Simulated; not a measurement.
## Single-point calculation, with input and output: Ru (charge −0.2)

Ru (P6₃/mmc, 2 atoms in the cell, total charge −0.2), computed with DFT PBE, scalar-relativistic, plane waves, PAW, no spin polarisation.

The structure derives from an entry of the Crystallography Open Database.

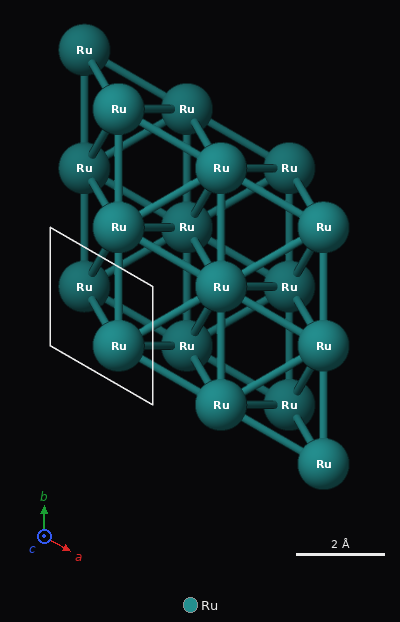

**Figure 1.** The input geometry (ball-and-stick view of the cell of the calculation, repeated 3 × 3 × 1, along the c axis).

**The input**
```yaml
crystal:
  lattice:
    - [2.7058, 0.0, 0.0]
    - [-1.3529, 2.3432915376, 0.0]
    - [0.0, 0.0, 4.2819]
  atoms:
    - { symbol: Ru, position: [0.3333333333, 0.6666666667, 0.25] }
    - { symbol: Ru, position: [0.6666666667, 0.3333333333, 0.75] }
total_charge: -0.2
basis:
  ecutwfc: 420
  fft_grid_basis: typed
kpoints:
  mp_grid: { grid: [15, 15, 8] }
hamiltonian:
  xc: pbe
scf:
  occupations: { method: gaussian, width: 0.05 }
output:
  forces: true
  stress: true
  eigenvalues: true
  bader: true
  write_density: true
  volumetric_format: npy
```

Machine: 2 threads of AMD EPYC (Zen 3), 32 GiB of memory available, shared host.

Command:
```bash
dft run input.yaml --threads 2 --pin off --max-ram 4096MiB --backend cpu --events-out ev --progress --plain --runs-dir out
```

**Output**
```
Engine: dft, x86_64-unknown-linux-gnu
Pseudopotentials: kind: paw
Pseudopotential: Ru, paw, valence charge 16, recommended cutoff 420 eV (normal), Ru.paw
Functional definition: PBE
  parameter kappa = 0.804
  parameter beta = 0.06672455060314922
  exchange = pbe_x(kappa = kappa, mu = beta*pi^2/3)
  correlation = pbe_c(beta = beta)
Crystal: 2 atoms, lattice volume = 27.149 Å³
Basis set: ecut = 420 eV, 537 PW (Γ), exchange–correlation on 40×40×60 points (8 copies of the dense FFT grid, shifted against one another)
Bands: 21, of which v1, the nominal top of the filled ones, is band 16 counted from 1 (15 counted from 0)
Symmetry: 24 space group operations
Space group: P63/mmc (ITA 194), of the structure as read, at distance tolerance 3.0e-5 Å
k-points: 135 of 1800
Non-local potential: Ru, projectors of the file, l = 0: 3, l = 1: 2, l = 2: 2, l = 3: 1
PAW form: soft (Blöchl's): semilocal exchange-correlation on the pseudo side does not see the compensation charge
PAW one-centre angular grid: Ru, 590 points (default); XC on 64 Gauss nodes
Initial density: superposition of atomic densities (neutral atoms scaled as one to the charged cell's electrons: chi_scale 0, normalization atom), corrected by the library's trained network
Initial wavefunctions: pseudopotential atomic-orbital guess
Functional: x = pbe(κ = 0.804, μ = 0.2195149727645171), c = pbe(β = 0.06672455060314922)
SCF iter   1: F=—  HF=-11752.691278 eV  |F-HF|=—  |Δ(HF+E_count)|=         —  Δρ=2.31e-2  dr2=1.16e-1  ethr=1.77e-3  ⟨swp⟩=5.1  Hψ=12160  notcnv=0
preconditioner: auto → none  [metal: Δε(μ)=0.050 eV  Ē_g=7.752 eV  σ=0.050 eV  W_gap=0.47  n_scr=8 (ndim 8)  ℏωp=28.7 eV  f_vac=0.000  D(μ)=1.04/eV (n_scr^D=2)  sad-step TF]
SCF iter   2: F=—  HF=-11752.660108 eV  |F-HF|=—  |Δ(HF+E_count)|=   3.12e-2  Δρ=1.02e-2  dr2=2.30e-2  ethr=3.59e-4  ⟨swp⟩=2.9  Hψ=6365  notcnv=0  defer=106
SCF iter   3: F=—  HF=-11752.654547 eV  |F-HF|=—  |Δ(HF+E_count)|=   5.56e-3  Δρ=9.55e-4  dr2=8.93e-5  ethr=7.16e-5  ⟨swp⟩=2.8  Hψ=5423  notcnv=0  defer=106
SCF iter   4: F=—  HF=-11752.654760 eV  |F-HF|=—  |Δ(HF+E_count)|=   2.13e-4  Δρ=1.31e-4  dr2=2.78e-6  ethr=2.77e-7  ⟨swp⟩=2.2  Hψ=4303  notcnv=0  defer=106
SCF iter   5: F=—  HF=-11752.654725 eV  |F-HF|=—  |Δ(HF+E_count)|=   3.53e-5  Δρ=2.99e-5  dr2=1.04e-7  ethr=8.63e-9  ⟨swp⟩=2.0  Hψ=4831  notcnv=0  defer=106
SCF iter   6: F=-11752.654725 eV  HF=-11752.654725 eV  |F-HF|=1.38e-10  |Δ(HF+E_count)|=   3.81e-8  Δρ=4.74e-6  dr2=1.68e-9  ethr=3.11e-10  ⟨swp⟩=6.7  Hψ=10185  notcnv=0
SCF 1 converged in 6 iterations: F = -11752.654725 eV  dr2 = 1.68e-9
  greatest PAW one-centre occupation: 0.998 electrons in one spin orbital (limit 2), on the Ru atom at site 1 (counted from 0), in its partial waves of l = 0
SCF converged after 6 iterations
Free energy (F): -11752.654725 eV
Harris-Foulkes:  -11752.654725 eV  (|F-HF|=1.38e-10)
Internal energy: -11752.653239 eV  (E = F + TS)
E sigma→0 (E₀):  -11752.653982 eV
Entropy (-TS):   -0.001486 eV (-0.743 meV/atom)
Fermi energy:    23.707440 eV
--- Per-component energies (eV) ---
  E_band       = -99.616273
  E_kinetic    = 1034.827788
  E_local      = -2518.169906  (includes V_loc(G=0)·N_el)
  E_nonlocal   = 688.669976
  E_hartree    = 811.095358
  E_xc         = -383.975858
  E_vxc        = -482.266641  (∫ρ·V_xc dr)
  E_paw        = -6922.644935  (= ΣΔE_a)
  E_vpaw       = -444.869065  (= ΣTr[D̂ρ^β])
  E_aug_tail   = -0.000390  (compensation charges beyond the density's cutoff)
  E_ewald      = -4462.455271
  E_smearing   = -0.001486  (= −TS)
  E_closure    = -0.000000  (closes the sum)
  E_deformation_potential = -6.193238  (in the stress; not in F)
  Σ components = -11752.654725   (vs F -11752.654725, Δ=0.00e0)
--- Forces (eV/Å), atoms counted from 1 ---
  atom   1  Ru     0.00000000    -0.00000000     0.00000000
  atom   2  Ru     0.00000000     0.00000000    -0.00000000
  max |Σ_I F_I| component: 9.25e-18 eV/Å
--- Stress (GPa, compression-positive) ---
        2.506660      -0.000000      -0.000000
        0.000000       2.506660      -0.000000
       -0.000000      -0.000000       1.167817
  P = ⅓ Tr σ = 2.0604 GPa (20.604 kbar)
--- Band table (eV; the first three rows and the last of 135) ---
  k-point 0: bands = ["-49.5036", "-49.2968", "-20.0154", "-19.0622", "-19.0622", "-18.8904", "-18.8904", "-18.8582", "15.4703", "17.3062", "20.9558", "20.9558", "21.1304", "21.6457", "21.6457", "22.1708", "22.1708", "24.7494", "24.7601", "24.7601", "33.8373"]
  k-point 1: bands = ["-49.4959", "-49.3047", "-19.9733", "-19.0557", "-19.0557", "-18.9045", "-18.8970", "-18.8970", "15.6453", "17.3630", "20.8558", "20.8558", "21.0430", "21.5422", "21.5422", "22.4092", "22.4092", "24.1822", "24.7697", "24.7697", "34.5850"]
  k-point 2: bands = ["-49.4737", "-49.3275", "-19.8527", "-19.0373", "-19.0373", "-19.0351", "-18.9158", "-18.9158", "16.1377", "17.5020", "20.7177", "20.7177", "20.8274", "21.2917", "21.2917", "22.9229", "22.9407", "22.9407", "24.7311", "24.7311", "36.3670"]
  k-point 134: bands = ["-49.2802", "-49.2802", "-19.7661", "-19.7661", "-19.4980", "-19.4980", "-19.0536", "-19.0536", "18.8305", "18.8305", "19.3997", "19.3997", "20.8193", "20.8193", "22.3718", "22.3718", "24.8042", "24.8042", "31.9650", "31.9650", "34.2354"]
--- Bader charges: 2 sites ---
  site symbol  charge [e]  shift [e]
     0     Ru     -0.1000     0.0000
     1     Ru     -0.1000     0.0000
  estimated error of the sums over rays = 9.6e-5 e
```

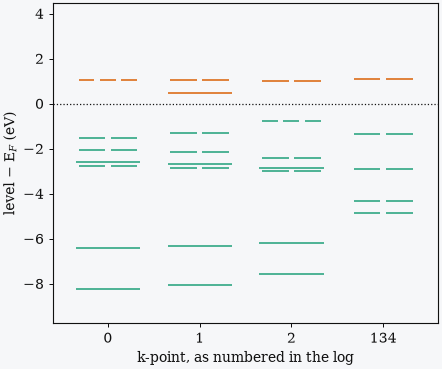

**Figure 2.** Kohn–Sham levels near the Fermi level (dotted) at the few k-points that the log prints; levels within 0.02 eV of each other stand side by side. The system is metallic on the full mesh.

**Key numbers**

| quantity | value |
| --- | --- |
| outcome | converged |
| space group (tolerance 0.01 Å) | P6₃/mmc (194) |
| electrons treated | 32.200 |
| free energy | −11752.6547 eV |
| Fermi energy | 23.707 eV |
| gap on the k-point mesh | none (metallic) |
| pressure | 2.06 GPa |
| largest force (length of the vector) | under 0.001 eV/Å |
| wall time | 7 s (CPU time 14 s) |
| peak memory | 0.4 GiB |
